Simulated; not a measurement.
# C3H6O: one molecule under many settings, part 2 of 2

Gaussian basis; the settings change from run to run.

## 9. PBE0-DH/def2-TZVPP

Set apart from the defaults: a point charge of 0.50 e beside it, high accuracy.

in.yaml reads:

```yaml
crystal:
  periodic: [false, false, false]
  atoms:
    - {symbol: C, position_ang: [-0.417231, 1.279531, -0.015548]}
    - {symbol: C, position_ang: [0.082950, 0.069212, -0.254876]}
    - {symbol: C, position_ang: [0.085697, -1.062177, 0.709527]}
    - {symbol: O, position_ang: [0.664774, -0.291572, -1.428542]}
    - {symbol: H, position_ang: [-0.390002, 2.067544, -0.760434]}
    - {symbol: H, position_ang: [-0.868600, 1.505764, 0.939428]}
    - {symbol: H, position_ang: [-0.452739, -1.916113, 0.289913]}
    - {symbol: H, position_ang: [1.110759, -1.388907, 0.903493]}
    - {symbol: H, position_ang: [-0.380463, -0.773904, 1.649924]}
    - {symbol: H, position_ang: [0.648055, 0.459423, -2.029983]}
basis:
  gaussian: {orbitals: def2-TZVPP, point_charges: [{charge: 0.50, position_ang: [4.658, -0.075, 0.574]}]}
hamiltonian: {xc: {name: PBE0-DH}}
accuracy: high
output: {forces: true}
```

The run is started by

```sh
dft run in.yaml --threads 4 --pin off --events-out ev --progress --plain --max-ram 10444MiB
```

Standard output:

```text
Functional definition: PBE0-DH
  name "PBE0-DH"
  cite "Brémond & Adamo, J. Chem. Phys. 135, 024106 (2011) doi:10.1063/1.3604569"
  cite "Perdew, Burke & Ernzerhof, Phys. Rev. Lett. 77, 3865 (1996) doi:10.1103/PhysRevLett.77.3865"
  parameter a = 1/2
  parameter c = 1/8
  exchange = (1 - a)*pbe_x + a*exact_x
  correlation = (1 - c)*pbe_c + c*(mp2_os + mp2_ss)
3719 factors; integrals over basis functions are off by at most 4.6e-9 eV
mean field evaluation 1: about -5243.2310 eV, gradient 5.0e1 eV
mean field evaluation 2: about -5243.2304 eV, gradient 5.0e1 eV
mean field evaluation 4: about -5248.5090 eV, gradient 4.3e0 eV
mean field evaluation 8: about -5248.5417 eV, gradient 2.8e-1 eV
mean field evaluation 16: about -5248.5419 eV, gradient 1.9e-5 eV
mean field -5248.54187842 eV, -192.8803564424 hartree, gradient 7.3e-8 eV, S^2 0.000000; 0 other end points of the search recorded, 0 dependent functions left out
4 core orbitals not correlated: weight in the atoms' cores, before any rotation towards them, 1.000 or more for the frozen orbitals, at most 0.000 for the correlated occupied ones
reference -5248.54188019 eV, -192.8803565075 hartree; 12, 12 occupied and 192, 192 virtual orbitals, 3719 factors
second order -24.61273448 eV of doubles, -0.00000000 eV of singles
the calculation of the forces begins
Total energy: -5251.61847200 eV, -192.9934191712 hartree
Atom 0 at    -0.417231     1.279531    -0.015548 Å, force     0.102208    -0.054909     0.005306 eV/Å
Atom 1 at     0.082950     0.069212    -0.254876 Å, force    -0.068574     0.135080     0.030986 eV/Å
Atom 2 at     0.085697    -1.062177     0.709527 Å, force    -0.058375    -0.030170     0.016789 eV/Å
Atom 3 at     0.664774    -0.291572    -1.428542 Å, force     0.069790     0.319817    -0.087078 eV/Å
Atom 4 at    -0.390002     2.067544    -0.760434 Å, force    -0.023805    -0.126889     0.084596 eV/Å
Atom 5 at    -0.868600     1.505764     0.939428 Å, force     0.051263    -0.051857    -0.134169 eV/Å
Atom 6 at    -0.452739    -1.916113     0.289913 Å, force     0.092505     0.127149     0.066091 eV/Å
Atom 7 at     1.110759    -1.388907     0.903493 Å, force    -0.132811     0.002186    -0.014410 eV/Å
Atom 8 at    -0.380463    -0.773904     1.649924 Å, force     0.066813    -0.043682    -0.129975 eV/Å
Atom 9 at     0.648055     0.459423    -2.029983 Å, force    -0.066616    -0.277268     0.177114 eV/Å
Dipole moment:    -0.129566     0.125236    -0.031186 e Å
```

It took 28 s on 4 threads of Arm Neoverse V1, shared host; peak memory 1.2 GiB.

Largest force 0.339 eV/Å, dipole 0.88 D.

## 10. PBEsol/STO-3G

Options: unrestricted orbitals, coordinates scaled by 0.92, D3(BJ) with three-body dispersion.

in.yaml reads:

```yaml
crystal:
  periodic: [false, false, false]
  atoms:
    - {symbol: C, position_ang: [-0.383853, 1.177168, -0.014304]}
    - {symbol: C, position_ang: [0.076314, 0.063675, -0.234486]}
    - {symbol: C, position_ang: [0.078841, -0.977203, 0.652765]}
    - {symbol: O, position_ang: [0.611592, -0.268246, -1.314259]}
    - {symbol: H, position_ang: [-0.358802, 1.902140, -0.699600]}
    - {symbol: H, position_ang: [-0.799112, 1.385302, 0.864274]}
    - {symbol: H, position_ang: [-0.416520, -1.762824, 0.266720]}
    - {symbol: H, position_ang: [1.021898, -1.277795, 0.831213]}
    - {symbol: H, position_ang: [-0.350026, -0.711991, 1.517930]}
    - {symbol: H, position_ang: [0.596210, 0.422669, -1.867585]}
basis:
  gaussian: {orbitals: STO-3G}
magnetization: {spin_polarized: true, initial_magnetization: 0}
hamiltonian: {xc: {name: PBEsol}, dispersion: d3bjatm}
```

Same command.

Standard output:

```text
Functional definition: PBEsol
  name "PBEsol"
  cite "Perdew et al., Phys. Rev. Lett. 100, 136406 (2008) doi:10.1103/PhysRevLett.100.136406"
  cite "Perdew, Burke & Ernzerhof, Phys. Rev. Lett. 77, 3865 (1996) doi:10.1103/PhysRevLett.77.3865"
  parent pbesol
  exchange = pbesol_x
  correlation = pbesol_c
364 factors; integrals over basis functions are off by at most 4.1e-5 eV
mean field evaluation 1: about -5156.0469 eV, gradient 1.2e1 eV
mean field evaluation 2: about -5154.3389 eV, gradient 2.0e1 eV
mean field evaluation 4: about -5156.8332 eV, gradient 7.6e-1 eV
mean field evaluation 8: about -5156.7636 eV, gradient 9.7e-3 eV
mean field -5156.76361284 eV, -189.5075673921 hartree, gradient 7.4e-6 eV, S^2 0.000000; 0 other end points of the search recorded, 0 dependent functions left out
reference -5156.76363447 eV, -189.5075681870 hartree; 16, 16 occupied and 10, 10 virtual orbitals, 364 factors
Total energy: -5156.82040088 eV, -189.5096543139 hartree
```

It took 0.4 s on 4 threads of Arm Neoverse V1, shared host.

⟨S²⟩ 0.000.

## 11. The runs in one table

```csv
level,charge,multiplicity,geometry,functions,energy (eV),time
rPW86-PBE/def2-mTZVP,0,1,shaken,99,-5256.371,1.4 s
r2SCAN/aug-cc-pVTZ,-1,2,relaxed,322,-5254.083,93 s
RPBE/def2-SVPD,0,1,shaken,131,-5249.797,4.1 s
PBE0-DH/def2-mTZVP,0,1,relaxed,99,-5250.414,2.5 s
B97/cc-pVTZ-DK,0,1,shaken,204,-5258.013,3.3 s
PBE-QIDH/aug-pcseg-2,0,1,shaken,322,-5244.324,25 s
B2GP-PLYP/pcseg-2,0,1,relaxed,204,-5251.983,2.7 s
PBE0-DH/def2-TZVPP,0,1,"relaxed, point charge",208,-5251.618,28 s
PBEsol/STO-3G,0,1,scaled,26,-5156.820,0.4 s
```

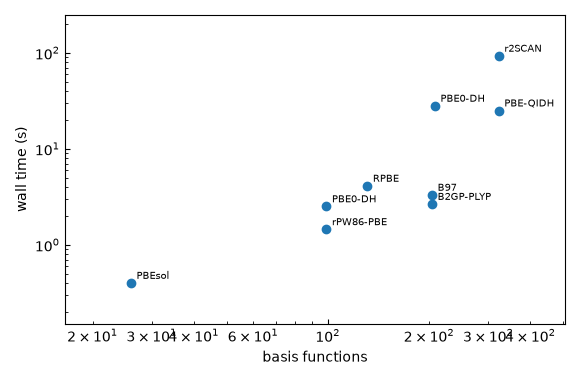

Wall time against the number of basis functions (shared host).

## 12. What came out

This closing draws on all 2 parts.

```
                                         quantity                     value
                                             runs                         9
                                         quickest      PBEsol/STO-3G, 0.4 s
                                          slowest  r2SCAN/aug-cc-pVTZ, 93 s
spread of total energies, same state and geometry                    1.6 eV
```

**Reading.** r2SCAN/aug-cc-pVTZ took 233 times as long as PBEsol/STO-3G. The jobs differ in tasks and options as well as level. Total energies at one charge and spin differ by 2 eV between levels, so only differences within one level mean anything. At the PBE0-D4/def2-TZVP geometry and in the same state, runs without warnings or point charges leave forces up to 0.18 eV/Å (PBE0-DH/def2-mTZVP), against 20.4 eV/Å where the atoms were moved.
